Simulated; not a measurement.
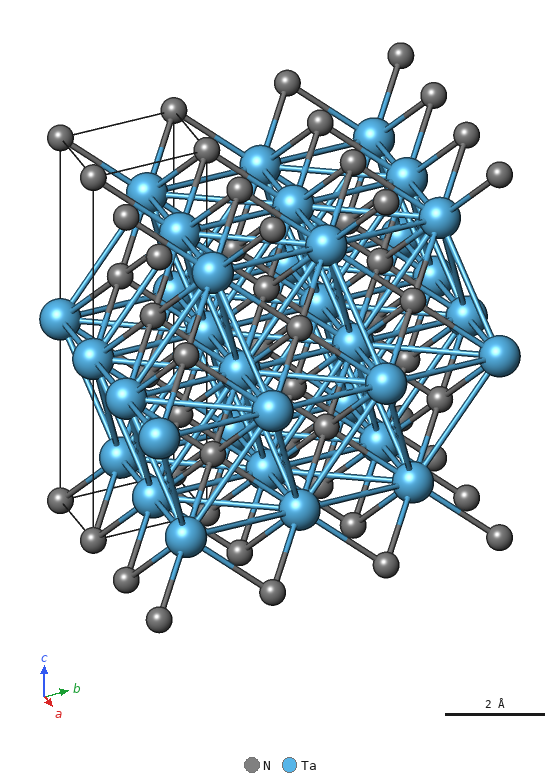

Fig. 1: The structure (ball-and-stick view of the cell of the calculation, repeated 3 × 3 × 1, seen slightly off an axis).

# Run report: TaN, single-point calculation

The run: single-point calculation of TaN (Fm-3m, 6 atoms in the cell). Method and program: DFT PBE, scalar-relativistic, plane waves, PAW, no spin polarisation.

The structure derives from an entry of the Crystallography Open Database. It belongs to a series of runs on one base structure; here: bulk in the cell of the (1 1 1) plane.

**What the program printed**
```
Engine: dft, x86_64-unknown-linux-gnu
Pseudopotentials: kind: paw
Pseudopotential: N, paw, valence charge 5, recommended cutoff 420 eV (normal), N.paw
Pseudopotential: Ta, paw, valence charge 13, recommended cutoff 420 eV (normal), Ta.paw
Functional definition: PBE
  parameter kappa = 0.804
  parameter beta = 0.06672455060314922
  exchange = pbe_x(kappa = kappa, mu = beta*pi^2/3)
  correlation = pbe_c(beta = beta)
Crystal: 6 atoms, lattice volume = 64.643 Å³
Basis set: ecut = 420 eV, 1249 PW (Γ), exchange–correlation on 48×48×108 points (8 copies of the dense FFT grid, shifted against one another)
Bands: 33, of which v1, the nominal top of the filled ones, is band 27 counted from 1 (26 counted from 0)
Symmetry: 36 space group operations
Space group: Fm-3m (ITA 225), of the structure as read, at distance tolerance 4.0e-5 Å
k-points: 100 of 864
Non-local potential: N, projectors of the file, l = 0: 2, l = 1: 2, l = 2: 1
Non-local potential: Ta, projectors of the file, l = 0: 3, l = 1: 2, l = 2: 2, l = 3: 1
PAW form: soft (Blöchl's): semilocal exchange-correlation on the pseudo side does not see the compensation charge
PAW one-centre angular grid: N, 110 points (default); XC on 64 Gauss nodes
PAW one-centre angular grid: Ta, 590 points (default); XC on 64 Gauss nodes
Initial density: superposition of atomic densities (neutral atoms: chi_scale 0, normalization atom), corrected by the library's trained network
Initial wavefunctions: pseudopotential atomic-orbital guess
Functional: x = pbe(κ = 0.804, μ = 0.2195149727645171), c = pbe(β = 0.06672455060314922)
SCF iter   1: F=—  HF=-30953.756380 eV  |F-HF|=—  |Δ(HF+E_count)|=         —  Δρ=1.75e-3  dr2=8.89e-4  ethr=1.77e-3  ⟨swp⟩=5.1  Hψ=13162  notcnv=0
preconditioner: auto → Kerker (q_TF=auto, 2.648 Å⁻¹)  [metal: Δε(μ)=0.013 eV  Ē_g=9.607 eV  σ=0.100 eV  W_gap=0.07  n_scr=24 (ndim 8)  ℏωp=25.3 eV  f_vac=0.000  D(μ)=2.83/eV (n_scr^D=24)]
SCF iter   2: F=—  HF=-30953.756205 eV  |F-HF|=—  |Δ(HF+E_count)|=   1.75e-4  Δρ=9.83e-4  dr2=1.92e-4  ethr=1.65e-6  ⟨swp⟩=2.0  Hψ=6804  notcnv=0
SCF iter   3: F=—  HF=-30953.756545 eV  |F-HF|=—  |Δ(HF+E_count)|=   3.40e-4  Δρ=3.49e-4  dr2=4.38e-5  ethr=3.55e-7  ⟨swp⟩=2.5  Hψ=4419  notcnv=0
SCF iter   4: F=—  HF=-30953.756614 eV  |F-HF|=—  |Δ(HF+E_count)|=   6.86e-5  Δρ=6.27e-5  dr2=1.78e-6  ethr=8.11e-8  ⟨swp⟩=2.0  Hψ=4596  notcnv=0
iter 5 did not close the SCF: its close was put off for the readings that it lacked (scf_convergence_deferred on its scf_iter line)
SCF iter   5: F=-30953.756614 eV  HF=-30953.756614 eV  |F-HF|=1.86e-9  |Δ(HF+E_count)|=   6.95e-7  Δρ=1.16e-5  dr2=4.62e-8  ethr=3.29e-9  ⟨swp⟩=2.1  Hψ=4761  notcnv=0
SCF iter   6: F=-30953.756614 eV  HF=-30953.756614 eV  |F-HF|=4.84e-10  |Δ(HF+E_count)|=   2.01e-8  Δρ=2.93e-6  dr2=2.61e-9  ethr=8.55e-11  ⟨swp⟩=4.7  Hψ=12445  notcnv=0
SCF 1 converged in 6 iterations: F = -30953.756614 eV  dr2 = 2.61e-9
  greatest PAW one-centre occupation: 0.999 electrons in one spin orbital (limit 2), on the Ta atom at site 4 (counted from 0), in its partial waves of l = 0
```

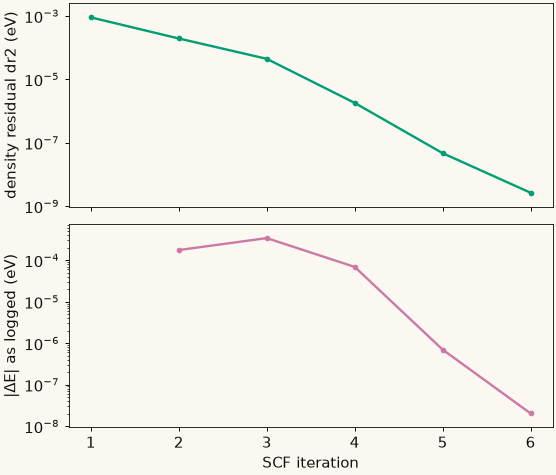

Fig. 2: Convergence of the self-consistent field: density residual dr2 and size of the energy change against the SCF iteration. The residual falls at every step.

```
SCF converged after 6 iterations
Free energy (F): -30953.756614 eV
Harris-Foulkes:  -30953.756614 eV  (|F-HF|=4.84e-10)
Internal energy: -30953.742481 eV  (E = F + TS)
E sigma→0 (E₀):  -30953.749548 eV
Entropy (-TS):   -0.014133 eV (-2.356 meV/atom)
Fermi energy:    21.386077 eV
--- Per-component energies (eV) ---
  E_band       = -147.587692
  E_kinetic    = 1501.202599
  E_local      = -1776.523846  (includes V_loc(G=0)·N_el)
  E_nonlocal   = 179.453635
  E_hartree    = 596.648963
  E_xc         = -839.865124
  E_vxc        = -847.261928  (∫ρ·V_xc dr)
  E_paw        = -25572.669467  (= ΣΔE_a)
  E_vpaw       = -397.756293  (= ΣTr[D̂ρ^β])
  E_aug_tail   = 0.000467  (compensation charges beyond the density's cutoff)
  E_ewald      = -5041.989708
  E_smearing   = -0.014133  (= −TS)
  E_closure    = 0.000000  (closes the sum)
  Σ components = -30953.756614   (vs F -30953.756614, Δ=0.00e0)
--- Forces (eV/Å), atoms counted from 1 ---
  atom   1  N      0.00000000    -0.00000000     0.00000000
  atom   2  Ta     0.00000000     0.00000000     0.00000000
  atom   3  Ta     0.00000000    -0.00000000     0.00000000
  atom   4  N      0.00000000     0.00000000     0.00000000
  atom   5  Ta     0.00000000     0.00000000     0.00000000
  atom   6  N     -0.00000000     0.00000000     0.00000000
  max |Σ_I F_I| component: 7.45e-27 eV/Å
--- Stress (GPa, compression-positive) ---
        0.182482       0.000000       0.000000
        0.000000       0.182482       0.000000
        0.000000       0.000000      -0.487542
  P = ⅓ Tr σ = -0.0409 GPa (-0.409 kbar)
--- Band table (eV; the first three rows and the last of 100) ---
  k-point 0: bands = ["-48.0904", "-48.0507", "-48.0507", "-14.9661", "-14.9661", "-14.4015", "-14.4015", "-14.4015", "-14.4015", "-14.3444", "-14.3423", "-14.3423", "2.6606", "4.6824", "4.6824", "12.4804", "12.4804", "14.4870", "14.4870", "14.4870", "14.4870", "17.6081", "17.6081", "17.6089", "19.3363", "19.3372", "19.3372", "21.4524", "21.4524", "21.4761", "21.4761", "22.0085", "22.0085"]
  k-point 1: bands = ["-48.0888", "-48.0594", "-48.0437", "-15.0695", "-14.8367", "-14.4119", "-14.4119", "-14.3888", "-14.3888", "-14.3708", "-14.3447", "-14.3447", "2.7331", "4.1860", "5.1329", "11.7810", "13.3369", "14.1684", "14.1684", "14.9233", "14.9233", "17.1987", "17.3397", "17.3397", "19.4617", "19.4617", "19.5180", "20.8729", "21.3429", "21.3429", "21.7816", "21.7816", "22.1589"]
  k-point 2: bands = ["-48.0842", "-48.0686", "-48.0391", "-15.1360", "-14.6956", "-14.4462", "-14.4186", "-14.4186", "-14.3751", "-14.3751", "-14.3517", "-14.3517", "2.9443", "3.7024", "5.4608", "11.3078", "13.9747", "13.9747", "14.2980", "15.4650", "15.4650", "16.3243", "16.7502", "16.7502", "19.7586", "19.7586", "19.8080", "20.4286", "20.7170", "20.7170", "22.5516", "22.5516", "22.9123"]
  k-point 99: bands = ["-48.0243", "-48.0243", "-48.0243", "-14.9495", "-14.9495", "-14.9495", "-14.7284", "-14.7284", "-14.7284", "-14.5457", "-14.5457", "-14.5457", "4.7705", "4.7705", "4.7705", "13.0336", "13.0336", "13.0336", "14.5296", "14.5296", "14.5296", "14.6845", "14.6845", "14.6845", "21.3242", "21.3242", "21.3242", "21.5439", "21.5439", "21.5439", "24.3861", "24.3861", "24.3861"]
```

This output came from the following input.

**Input**
```yaml
crystal:
  lattice:
    - [3.1234812574, 0.0, 0.0]
    - [-1.5617406287, 2.7050141172, 0.0]
    - [0.0, 0.0, 7.6509353019]
  atoms:
    - { symbol: "N", position: [0.0, 0.0, 0.0] }
    - { symbol: Ta, position: [1.0, 0.0, 0.5] }
    - { symbol: Ta, position: [0.6666666667, 0.3333333333, 0.1666666667] }
    - { symbol: "N", position: [0.3333333333, 0.6666666667, 0.3333333333] }
    - { symbol: Ta, position: [0.3333333333, 0.6666666667, 0.8333333333] }
    - { symbol: "N", position: [0.6666666667, 0.3333333333, 0.6666666667] }
basis:
  ecutwfc: 420
kpoints:
  mp_grid: { grid: [12, 12, 6] }
hamiltonian:
  xc: pbe
scf:
  occupations: { method: gaussian, width: 0.1 }
output:
  forces: true
  stress: true
  eigenvalues: true
```

Launched with:
```bash
dft run input.yaml --threads 2 --pin off --max-ram 5120MiB --backend cpu --events-out ev --progress --plain --runs-dir out
```

**Key numbers**

```csv
quantity,value
outcome,converged
space group (tolerance 0.01 Å),Fm-3m (225)
electrons treated,54
free energy,−30953.7566 eV
Fermi energy,21.386 eV
gap on the k-point mesh,none (metallic)
pressure,−0.04 GPa
largest force (length of the vector),under 0.001 eV/Å
hardware,"2 threads of Intel Xeon (Sapphire Rapids), 64 GiB of memory available, shared host"
wall time,3.8 s (CPU time 7.3 s)
peak memory,0.5 GiB
```

**Remarks**

Spin–orbit coupling is left out, which matters for Ta.
